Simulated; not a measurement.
# Single-point calculation, with input and output: FeSi2 (part 1 of 2)

System: FeSi2 (P4/mmm, 3 atoms in the cell).
Method: DFT PBE, spin-orbit coupling, plane waves, PAW; levels and slopes on a dense k mesh at the converged density.

The structure derives from an entry of the Crystallography Open Database. Figures and captions count atoms from 1; the log counts them from 0 in places.

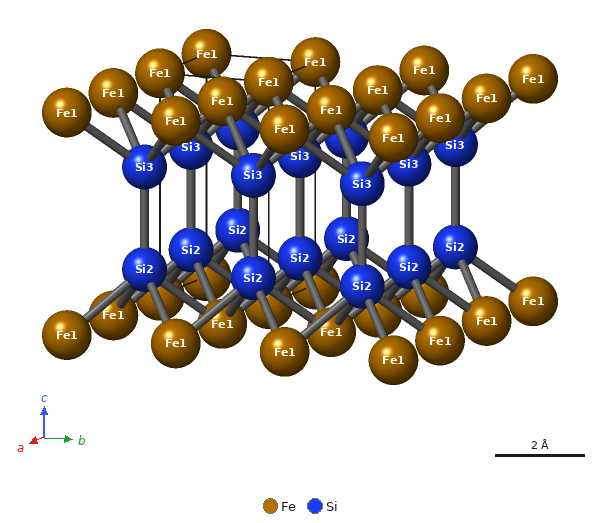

The input geometry (ball-and-stick view of the cell of the calculation, repeated 3 × 3 × 1, seen slightly off an axis; atoms are numbered from 1 in the order of the input). Near neighbours in the crystal (not all of them lie inside the picture): Fe has 8 Si at 2.35 Å; Si has 4 Fe at 2.35 Å and 1 Si at 2.36 Å.

Input:
```yaml
crystal:
  lattice:
    - [2.684, 0.0, 0.0]
    - [0.0, 2.684, 0.0]
    - [0.0, 0.0, 5.128]
  atoms:
    - { symbol: Fe, position: [0.0, 0.0, 0.0], spin: 4.0, spin_axis: [0.0, 0.0, 1.0] }
    - { symbol: Si, position: [0.5, 0.5, 0.27] }
    - { symbol: Si, position: [0.5, 0.5, 0.73] }
basis:
  ecutwfc: 420
kpoints:
  mp_grid: { grid: [14, 14, 8] }
hamiltonian:
  xc: pbe
scf:
  occupations: { method: gaussian, width: 0.05 }
output:
  forces: true
  eigenvalues: true
  eigenstates:
    nscf_kmesh: { grid: [16, 16, 10] }
    top_band: c12
    de_dk: true
    localisation: true
  stress: true
  populations: true
checkpoint:
  write: ck
  compress: false
  write_wavefunctions: false
  write_every: 100000
magnetization:
  noncollinear: true
  spin_orbit: true
```

Run on 1 thread of Arm Neoverse V2, 24 GiB of memory available, shared host.

Command:
```bash
dft run input.yaml --threads 1 --pin off --max-ram 3072MiB --backend cpu --events-out ev --progress --plain --runs-dir out
```

What the program printed:
```
Engine: dft, aarch64-unknown-linux-gnu
Pseudopotentials: kind: paw_fr
Pseudopotential: Fe, paw_fr, valence charge 16, recommended cutoff 420 eV (normal), Fe.paw#standard-fr
Pseudopotential: Si, paw_fr, valence charge 4, recommended cutoff 420 eV (normal), Si.paw#standard-fr
Functional definition: PBE
  parameter kappa = 0.804
  parameter beta = 0.06672455060314922
  exchange = pbe_x(kappa = kappa, mu = beta*pi^2/3)
  correlation = pbe_c(beta = beta)
Crystal: 3 atoms, lattice volume = 36.941 Å³
Basis set: ecut = 420 eV, 741 PW (Γ), exchange–correlation on 36×36×72 points (8 copies of the dense FFT grid, shifted against one another)
Bands: 32, of which v1, the nominal top of the filled ones, is band 24 counted from 1 (23 counted from 0)
Symmetry: 8 space group operations + 8 with time reversal
Magnetic group: BNS 123.345 (UNI 1005), of the structure as read, at distance tolerance 3.3e-5 Å
k-points: 180 of 1568 (time reversal used)
Projection manifold: j_resolved (fully-relativistic pseudo-atomic orbitals)
Non-local potential: Fe, projectors of the file, l = 0: 3, l = 1: 4, l = 2: 6, l = 3: 2
Non-local potential: Si, projectors of the file, l = 0: 2, l = 1: 4, l = 2: 4
PAW form: soft (Blöchl's): semilocal exchange-correlation on the pseudo side does not see the compensation charge
PAW one-centre angular grid: Fe, 590 points (default); XC on 64 Gauss nodes
PAW one-centre angular grid: Si, 110 points (default); XC on 64 Gauss nodes
Initial density: superposition of atomic densities (chi_scale 0.1, normalization cell)
Starting moments: Σ|m| = 4 μB on 1 of 3 sites
Initial wavefunctions: pseudopotential atomic-orbital guess
Functional: x = pbe(κ = 0.804, μ = 0.2195149727645171), c = pbe(β = 0.06672455060314922)
```

The run behind this (3 atoms in its input) took 4.5 min of wall time on one thread of Arm Neoverse V2. The machine was shared, so the time is rough. The program was a development build.
